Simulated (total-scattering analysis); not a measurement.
# The surroundings of an atom in glassy 94SiO₂–6Al₂O₃ (mol %)

The sample is glassy 94SiO₂–6Al₂O₃ (mol %) at 300 K, 2397 atoms in a periodic box. The method: classical molecular dynamics, Morse and Coulomb pair potential with partial charges (Pedone, Malavasi, Menziani, Cormack and Segre, J. Phys. Chem. B 110, 11780 (2006)). The density is 2.40 g/cm³. All curves are averages over 8.0 ps. How it was made: 2397 atoms placed at random at 2.24 g/cm³, melted at 3500 K for 8 ps, cooled at 200 K/ps. So fast a quench leaves no time for crystals.

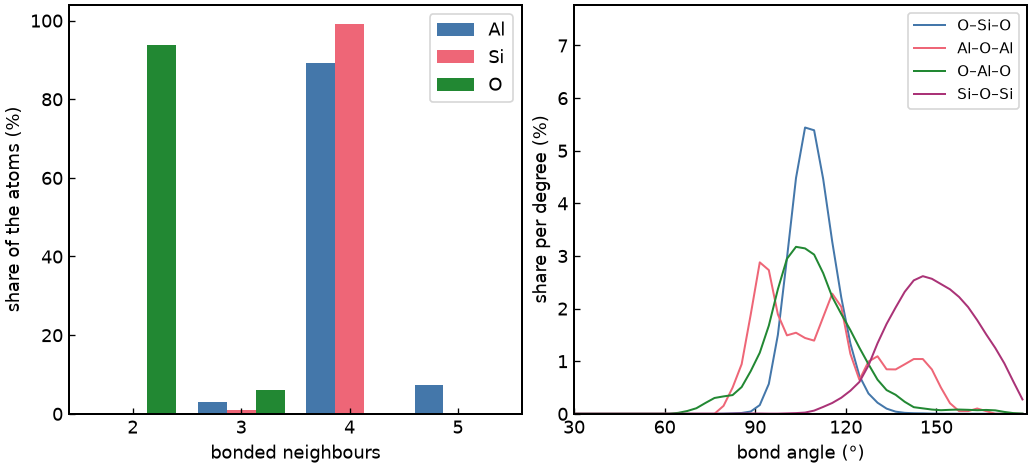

Two atoms count as bonded up to 2.06 Å for Si–O and 2.44 Å for Al–O, each the first minimum of its pair function. 89 % of the Al atoms have four neighbours (4.05 on average). Nearly all Si atoms have four neighbours. 94 % of the O atoms have two neighbours (2.06 on average). The O–Si–O angle is most often about 108°, near the 109.5° in a regular tetrahedron. The Al–O–Al angle has maxima near 93°, 116° and 130°. The O–Al–O angle is most often about 105°, near the 109.5° in a regular tetrahedron. Of the rings in the network, those of five are the most common (29 %).

Values given without a source come from calculations.

Measured cost: 4.2 min on 1 thread of Arm Neoverse V1, shared host (LAMMPS, dynamics of 19630 steps in all, Al90Si724O1583, 2397 atoms).
